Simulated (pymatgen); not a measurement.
# Which structure gives this powder pattern?

Europium, with a density of 5.16 g/cm³, gives this powder pattern with Mo Kα radiation (0.7107 Å). What is its structure?

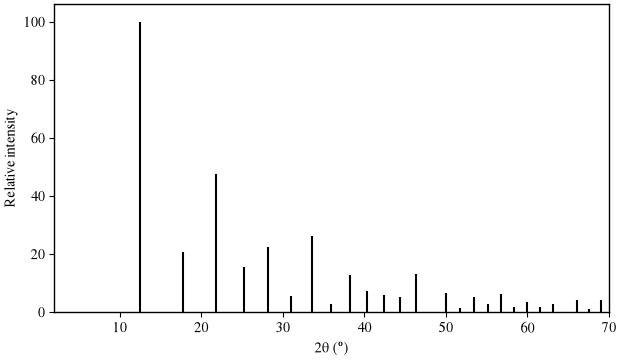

## Solution

1. With Mo Kα radiation (0.7107 Å) the first seven lines stand at 2θ = 12.53°, 17.75°, 21.79°, 25.21°, 28.24°, 31.00° and 33.56°. Their sin² θ stand to each other as 2, 4, 6, 8, 10, 12 and 14, sums of three squares. Only even sums occur, and they can't be halved, since 7 isn't a sum of three squares, so the lattice is body-centred cubic, with a = 4.606 Å.
2. An atom weighs 152.0 g/mol. With the density of 5.16 g/cm³ the cell holds ρa³N_A/M = 2.00 of them, so two.
3. Two atoms a cell is one on each lattice point, so nothing is left to place.

Europium is body-centred cubic, space group Im3̄m, a = 4.606 Å. Each atom has eight neighbours at √3a/2 = 3.99 Å. (The pattern is a simulation.)

The run (pymatgen, X-ray powder pattern, Eu) took 2.1 s on 1 thread of Arm Neoverse N1, shared host.
